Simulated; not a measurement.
## Geometry relaxation, with input and output: CH$_{6}$AlNO

The run: geometry relaxation of CH$_{6}$AlNO. Method and program: RKS PBE0-D4/def2-SVP.

The input holds or restrains some coordinates. Figures and captions count atoms from 1; the log counts them from 0 in places.

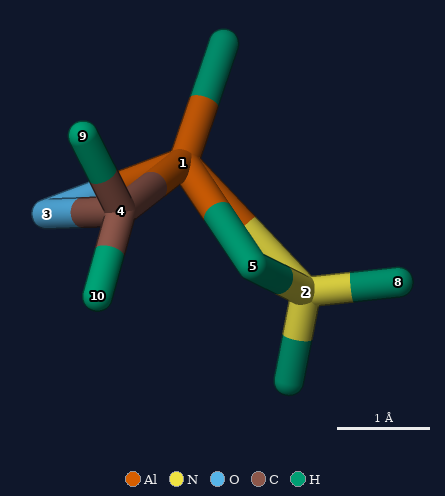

**Figure 1.** The input geometry (stick view, seen at a tilt; atoms are numbered from 1 in the order of the input). Sticks mark near contacts. Bond lengths as drawn: Al–C 2.03 Å, Al–H 1.51 to 1.80 Å, Al–N 1.95 Å, Al–O 1.67 Å, C–H 1.09 to 1.10 Å, C–O 1.55 Å and H–N 1.01 to 1.22 Å.

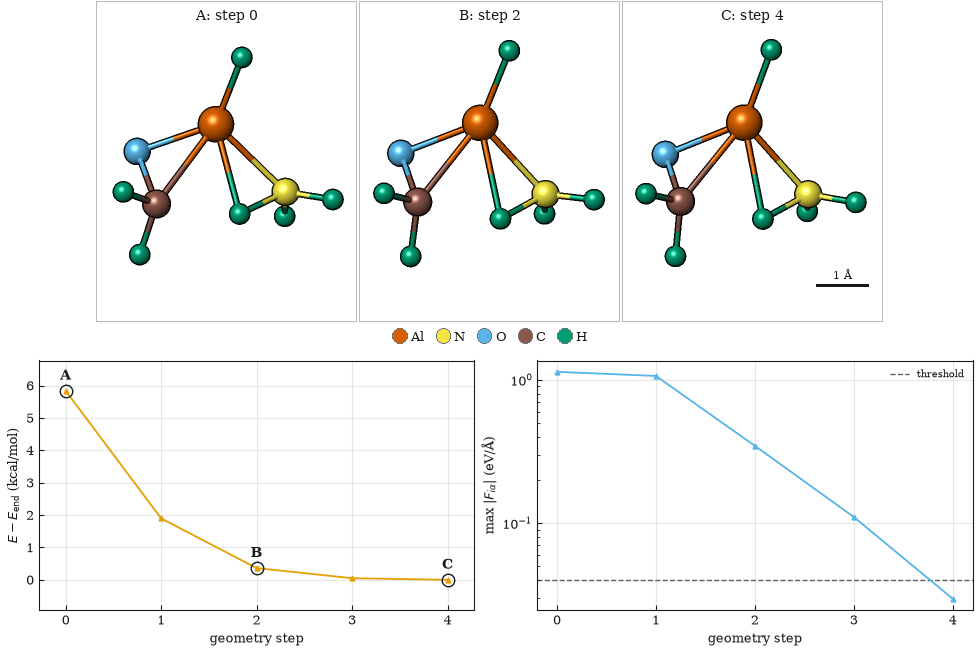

**Figure 2.** Frames of the restrained relaxation (ball-and-stick view, seen at a tilt) above the curves, on which the letters mark them (the first geometry is step 0 here and step 1 in the log).

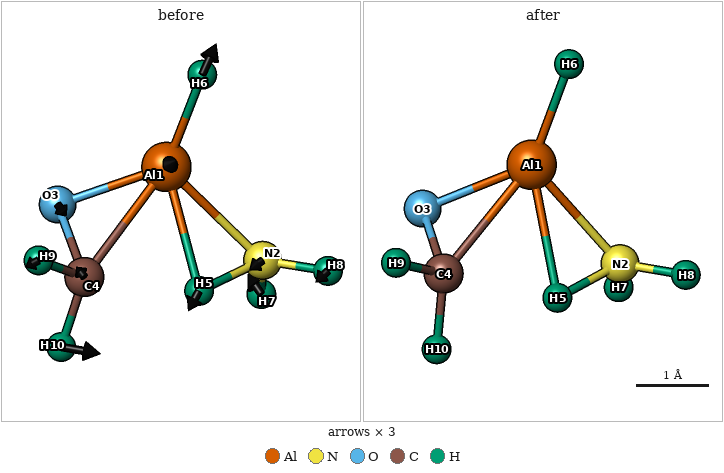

**Figure 3.** Before (left) and after (right) the restrained relaxation, at one scale (ball-and-stick view, seen at a tilt). The black arrows give the displacements, magnified 3 times. The largest move after the best rigid fit is that of H10, 0.19 Å. Largest moves by element: H 0.19 Å, Al 0.10 Å, N 0.08 Å, O 0.08 Å, C 0.07 Å. Among the contacts that change: Al1–H5 1.802 → 1.896 Å, O3–C4 1.546 → 1.461 Å, Al1–O3 1.670 → 1.738 Å, Al1–H6 1.506 → 1.571 Å. Among the angles that change: H5–Al1–H6 134.0° → 142.8°, N2–Al1–O3 110.1° → 101.9°, C4–Al1–H6 135.1° → 142.6°. The energy falls by 5.84 kcal/mol in 4 geometry steps. The largest force component goes from 1.1 to 0.03 eV/Å. (Atoms are counted from 1 in the order of the input.)

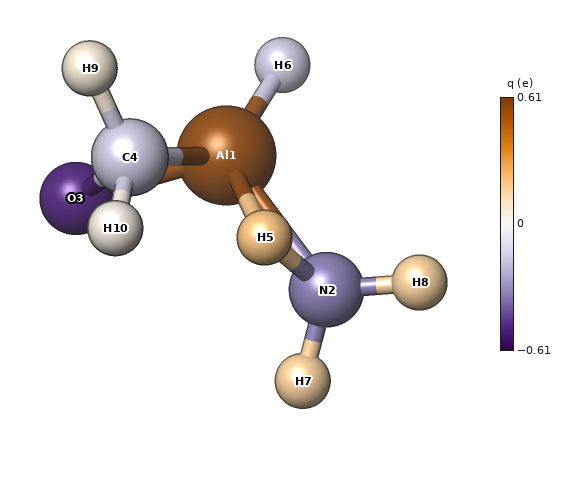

**Figure 4.** Mulliken charges, as the colour of each atom (ball-and-stick view, seen at a tilt; atoms are numbered from 1 in the order of the input). By element: Al +0.58, N −0.35, O −0.51, C −0.16 and H −0.17 to +0.20 e.

The input that produced these results follows, with the program's output.

Input file:
```yaml
crystal:
  periodic: [false, false, false]
  atoms:
    - {symbol: Al, position_ang: [-0.746600, 0.664900, 0.430000]}
    - {symbol: N, position_ang: [1.116000, 0.989100, -0.032100]}
    - {symbol: O, position_ang: [-1.494200, -0.209500, -0.781000]}
    - {symbol: C, position_ang: [-0.506500, -1.247200, -0.198800]}
    - {symbol: H, position_ang: [0.781100, -0.187500, -0.001500]}
    - {symbol: H, position_ang: [-1.261200, 1.318600, 1.685800]}
    - {symbol: H, position_ang: [1.412400, 1.252800, -0.967100]}
    - {symbol: H, position_ang: [1.887400, 1.166400, 0.600700]}
    - {symbol: H, position_ang: [-1.114800, -1.987300, 0.328300]}
    - {symbol: H, position_ang: [-0.073600, -1.760400, -1.064200]}
basis:
  gaussian: {orbitals: def2-SVP}
hamiltonian: {xc: pbe0, dispersion: d4}
relax: {f_tol: 0.04, max_steps: 150, escape_saddle: false, constraints: [{distance: [1, 4]}, {distance: [0, 3]}, {distance: [0, 1]}, {distance: [3, 4]}]}
```

Launch command:
```bash
dft run in.yaml --threads 4 --pin off --events-out ev --progress --plain --max-ram 9574MiB
```

What the program printed:
```
Functional definition: PBE0
  name "PBE0"
  cite "Adamo & Barone, J. Chem. Phys. 110, 6158 (1999) doi:10.1063/1.478522"
  cite "Perdew, Burke & Ernzerhof, Phys. Rev. Lett. 77, 3865 (1996) doi:10.1103/PhysRevLett.77.3865"
  parent pbe
  parameter a = 0.25
  parameter kappa = 0.804
  parameter beta = 0.06672455060314922
  exchange = (1 - a)*pbe_x(kappa = kappa, mu = beta*pi^2/3) + a*exact_x
  correlation = pbe_c(beta = beta)
961 factors; integrals over basis functions are off by at most 3.2e-4 eV
mean field evaluation 1: about -11245.5575 eV, gradient 6.3e1 eV
mean field evaluation 2: about -11229.3205 eV, gradient 1.1e2 eV
mean field evaluation 4: about -11253.6671 eV, gradient 5.8e0 eV
mean field evaluation 8: about -11253.7578 eV, gradient 1.0e-1 eV
mean field -11253.75778759 eV, -413.5679706229 hartree, gradient 3.9e-5 eV, S^2 0.000000; 0 other end points of the search recorded, 0 dependent functions left out
the calculation of the forces begins
reference -11253.75781756 eV, -413.5679717242 hartree; 20, 20 occupied and 70, 70 virtual orbitals, 961 factors
relax step   1: F+E_penalty+E_count = -11253.89839861 eV  Δ(F+E_penalty+E_count) = +0.000e0 eV  max|allowed force component| = 1.138e0 eV/Å  Δτ_max = 0.0000 Å  (25 SCF iters, accepted)
  distance N 1 - H 4 held at 1.223716 Å   reaction = +3.4446e-1 eV/Å
  distance Al 0 - C 3 held at 2.027107 Å   reaction = +4.9669e-1 eV/Å
  distance Al 0 - N 1 held at 1.946258 Å   reaction = +4.1599e-1 eV/Å
  distance C 3 - H 4 held at 1.679228 Å   reaction = -4.8648e-1 eV/Å
these checks for a lower state are left out or cut short: starts, cluster_reference, orbital_swaps, neighbouring_geometries, increment
961 factors; integrals over basis functions are off by at most 3.3e-4 eV
mean field evaluation 16: about -11253.8385 eV, gradient 4.9e0 eV
mean field -11253.92835968 eV, -413.5742390317 hartree, gradient 2.1e-5 eV, S^2 0.000000; 0 other end points of the search recorded, 0 dependent functions left out
the calculation of the forces begins
reference -11253.92838943 eV, -413.5742401249 hartree; 20, 20 occupied and 70, 70 virtual orbitals, 961 factors
relax step   2: F+E_penalty+E_count = -11254.06931404 eV  Δ(F+E_penalty+E_count) = -1.709e-1 eV  max|allowed force component| = 1.066e0 eV/Å  Δτ_max = 0.0998 Å  (28 SCF iters, accepted)
  distance N 1 - H 4 held at 1.223716 Å   reaction = +6.4042e-1 eV/Å
  distance Al 0 - C 3 held at 2.027107 Å   reaction = +3.5744e-1 eV/Å
  distance Al 0 - N 1 held at 1.946258 Å   reaction = +2.7606e-2 eV/Å
  distance C 3 - H 4 held at 1.679228 Å   reaction = -3.3924e-1 eV/Å
these checks for a lower state are left out or cut short: starts, cluster_reference, orbital_swaps, neighbouring_geometries, increment
961 factors; integrals over basis functions are off by at most 3.6e-4 eV
mean field -11253.99525174 eV, -413.5766972694 hartree, gradient 1.1e-5 eV, S^2 0.000000; 0 other end points of the search recorded, 0 dependent functions left out
the calculation of the forces begins
reference -11253.99528129 eV, -413.5766983555 hartree; 20, 20 occupied and 70, 70 virtual orbitals, 961 factors
relax step   3: F+E_penalty+E_count = -11254.13591387 eV  Δ(F+E_penalty+E_count) = -6.660e-2 eV  max|allowed force component| = 3.465e-1 eV/Å  Δτ_max = 0.0720 Å  (29 SCF iters, accepted)
  distance N 1 - H 4 held at 1.223716 Å   reaction = +7.9585e-1 eV/Å
  distance Al 0 - C 3 held at 2.027107 Å   reaction = +2.8984e-1 eV/Å
  distance Al 0 - N 1 held at 1.946258 Å   reaction = -1.7663e-1 eV/Å
  distance C 3 - H 4 held at 1.679228 Å   reaction = -3.5484e-1 eV/Å
these checks for a lower state are left out or cut short: starts, cluster_reference, orbital_swaps, neighbouring_geometries, increment
961 factors; integrals over basis functions are off by at most 3.5e-4 eV
mean field evaluation 32: about -11254.0087 eV, gradient 9.2e-2 eV
mean field -11254.00869054 eV, -413.5771911362 hartree, gradient 8.2e-6 eV, S^2 0.000000; 0 other end points of the search recorded, 0 dependent functions left out
the calculation of the forces begins
reference -11254.00872003 eV, -413.5771922199 hartree; 20, 20 occupied and 70, 70 virtual orbitals, 961 factors
relax step   4: F+E_penalty+E_count = -11254.14942294 eV  Δ(F+E_penalty+E_count) = -1.351e-2 eV  max|allowed force component| = 1.103e-1 eV/Å  Δτ_max = 0.0324 Å  (29 SCF iters, accepted)
  distance N 1 - H 4 held at 1.223716 Å   reaction = +8.9388e-1 eV/Å
  distance Al 0 - C 3 held at 2.027107 Å   reaction = +4.0703e-1 eV/Å
  distance Al 0 - N 1 held at 1.946258 Å   reaction = -1.2842e-1 eV/Å
  distance C 3 - H 4 held at 1.679228 Å   reaction = -3.0209e-1 eV/Å
these checks for a lower state are left out or cut short: starts, cluster_reference, orbital_swaps, neighbouring_geometries, increment
961 factors; integrals over basis functions are off by at most 3.4e-4 eV
mean field -11254.01076317 eV, -413.5772673041 hartree, gradient 7.8e-6 eV, S^2 0.000000; 0 other end points of the search recorded, 0 dependent functions left out
the calculation of the forces begins
reference -11254.01079267 eV, -413.5772683880 hartree; 20, 20 occupied and 70, 70 virtual orbitals, 961 factors
relax step   5: F+E_penalty+E_count = -11254.15161599 eV  Δ(F+E_penalty+E_count) = -2.193e-3 eV  max|allowed force component| = 2.964e-2 eV/Å  Δτ_max = 0.0332 Å  (29 SCF iters, accepted)
  distance N 1 - H 4 held at 1.223716 Å   reaction = +1.0238e0 eV/Å
  distance Al 0 - C 3 held at 2.027107 Å   reaction = +5.1084e-1 eV/Å
  distance Al 0 - N 1 held at 1.946258 Å   reaction = -5.9687e-2 eV/Å
  distance C 3 - H 4 held at 1.679228 Å   reaction = -2.6239e-1 eV/Å
961 factors; integrals over basis functions are off by at most 3.4e-4 eV
mean field -11254.01076317 eV, -413.5772673041 hartree, gradient 7.8e-6 eV, S^2 0.000000; 1 other end points of the search recorded, 0 dependent functions left out
the calculation of the forces begins
reference -11254.01079267 eV, -413.5772683880 hartree; 20, 20 occupied and 70, 70 virtual orbitals, 961 factors
Total energy: -11254.15164549 eV, -413.5824446336 hartree
Atom 0 at    -0.733585     0.654335     0.531434 Å, force    -0.017843    -0.510476    -0.150737 eV/Å
Atom 1 at     1.102454     0.913313    -0.060016 Å, force    -0.208897    -0.983647    -0.037945 eV/Å
Atom 2 at    -1.424870    -0.201293    -0.813993 Å, force    -0.012916     0.005443    -0.017493 eV/Å
Atom 3 at    -0.567621    -1.222175    -0.217119 Å, force    -0.242617     0.306454     0.159743 eV/Å
Atom 4 at     0.810057    -0.274957    -0.060315 Å, force     0.461649     1.139248     0.038667 eV/Å
Atom 5 at    -1.316452     1.466841     1.742985 Å, force    -0.001117     0.024800     0.009097 eV/Å
Atom 6 at     1.298355     1.295778    -0.984230 Å, force     0.019327     0.019141    -0.004816 eV/Å
Atom 7 at     1.883160     1.090993     0.567657 Å, force     0.017643     0.009741     0.008076 eV/Å
Atom 8 at    -1.137310    -2.030880     0.273377 Å, force    -0.008330    -0.000111    -0.000835 eV/Å
Atom 9 at     0.085811    -1.692057    -0.979680 Å, force    -0.006898    -0.010594    -0.003757 eV/Å
Dipole moment:     0.849944     0.422069     0.164516 e Å
```

Trajectory as extended XYZ (Å, eV, eV/Å), 5 frames, from step=1 to step=5:
```
10
Properties=species:S:1:pos:R:3:forces:R:3 step=1 energy=-11253.89840
Al   -0.7466    0.6649    0.4300    0.6627   0.2587   0.4592
N     1.1160    0.9891   -0.0321   -0.3617  -0.8046  -0.2280
O    -1.4942   -0.2095   -0.7810    0.0249  -1.1379  -0.7925
C    -0.5065   -1.2472   -0.1988   -1.1924   1.1698  -0.6254
H     0.7811   -0.1875   -0.0015    0.8430   0.1680  -0.1479
H    -1.2612    1.3186    1.6858   -0.3539   0.5683   0.8884
H     1.4124    1.2528   -0.9671   -0.1164   0.0577  -0.1976
H     1.8874    1.1664    0.6007   -0.0105   0.0345   0.3131
H    -1.1148   -1.9873    0.3283    0.0434  -0.2722   0.3926
H    -0.0736   -1.7604   -1.0642    0.4608  -0.0423  -0.0619
10
Properties=species:S:1:pos:R:3:forces:R:3 step=2 energy=-11254.06931
Al   -0.7596    0.6728    0.4541    0.4928  -0.0386   0.5463
N     1.1034    0.9361   -0.0438    0.0795  -0.7350  -0.1613
O    -1.5032   -0.1888   -0.7985    0.3012  -1.0656  -0.4046
C    -0.5358   -1.2240   -0.2251   -0.8454   0.6525  -0.1854
H     0.8188   -0.2537   -0.0167    0.2291   0.8198  -0.0486
H    -1.2833    1.3877    1.7336   -0.0819   0.1935   0.1769
H     1.3746    1.2308   -0.9820   -0.0861   0.0505   0.0031
H     1.8625    1.1527    0.5995   -0.0815   0.0298   0.0806
H    -1.0912   -2.0001    0.3317    0.0279   0.0022  -0.0946
H     0.0137   -1.7135   -1.0526   -0.0357   0.0909   0.0875
10
Properties=species:S:1:pos:R:3:forces:R:3 step=3 energy=-11254.13591
Al   -0.7468    0.6609    0.4946    0.0595  -0.2593   0.2936
N     1.1038    0.9146   -0.0520    0.0132  -0.7294  -0.2735
O    -1.4591   -0.2103   -0.8106    0.0937  -0.2151  -0.0947
C    -0.5568   -1.2258   -0.2221   -0.4702   0.2384  -0.0402
H     0.8159   -0.2748   -0.0464    0.3810   1.0282   0.1125
H    -1.2903    1.4548    1.7587    0.0495  -0.0780  -0.1994
H     1.3358    1.2596   -0.9879   -0.0704  -0.0132   0.1831
H     1.8625    1.1410    0.5924   -0.1010  -0.0848  -0.0463
H    -1.1273   -2.0258    0.2939    0.1592   0.0822  -0.1253
H     0.0622   -1.6943   -1.0206   -0.1145   0.0309   0.1902
10
Properties=species:S:1:pos:R:3:forces:R:3 step=4 energy=-11254.14942
Al   -0.7379    0.6518    0.5237   -0.0377  -0.3898  -0.0467
N     1.1022    0.9094   -0.0557   -0.0976  -0.8159  -0.1258
O    -1.4376   -0.2072   -0.8129    0.0162   0.0029   0.0071
C    -0.5657   -1.2248   -0.2234   -0.2805   0.2336   0.1143
H     0.8103   -0.2790   -0.0450    0.4557   1.0741   0.0251
H    -1.2983    1.4773    1.7494    0.0208  -0.0606  -0.0939
H     1.3084    1.2769   -0.9871   -0.0321  -0.0290   0.1103
H     1.8719    1.1204    0.5782   -0.0432  -0.0533  -0.0272
H    -1.1318   -2.0351    0.2729    0.0393   0.0303  -0.0412
H     0.0783   -1.6898   -1.0000   -0.0407   0.0078   0.0779
10
Properties=species:S:1:pos:R:3:forces:R:3 step=5 energy=-11254.15162
Al   -0.7336    0.6543    0.5314   -0.0178  -0.5105  -0.1507
N     1.1025    0.9133   -0.0600   -0.2089  -0.9836  -0.0379
O    -1.4249   -0.2013   -0.8140   -0.0129   0.0054  -0.0175
C    -0.5676   -1.2222   -0.2171   -0.2426   0.3065   0.1597
H     0.8101   -0.2750   -0.0603    0.4616   1.1392   0.0387
H    -1.3165    1.4668    1.7430   -0.0011   0.0248   0.0091
H     1.2984    1.2958   -0.9842    0.0193   0.0191  -0.0048
H     1.8832    1.0910    0.5677    0.0176   0.0097   0.0081
H    -1.1373   -2.0309    0.2734   -0.0083  -0.0001  -0.0008
H     0.0858   -1.6921   -0.9797   -0.0069  -0.0106  -0.0038
```

Key numbers:

| quantity | value |
| --- | --- |
| outcome | converged under the restraints of the input |
| total energy | −11254.1516 eV |
| mean-field energy | −11254.0108 eV |
| dispersion energy | −0.1409 eV |
| SCF solution under orbital rotations | stable |
| largest force (length of the vector) at the end, held atoms and coordinates included | 1.230 eV/Å |
| dipole moment | 4.63 D |
| hardware | 4 threads of Arm Neoverse V1, 23 GiB of memory available, shared host |
| wall time | 7 s (CPU time 23 s) |
| peak memory | 0.18 GiB |
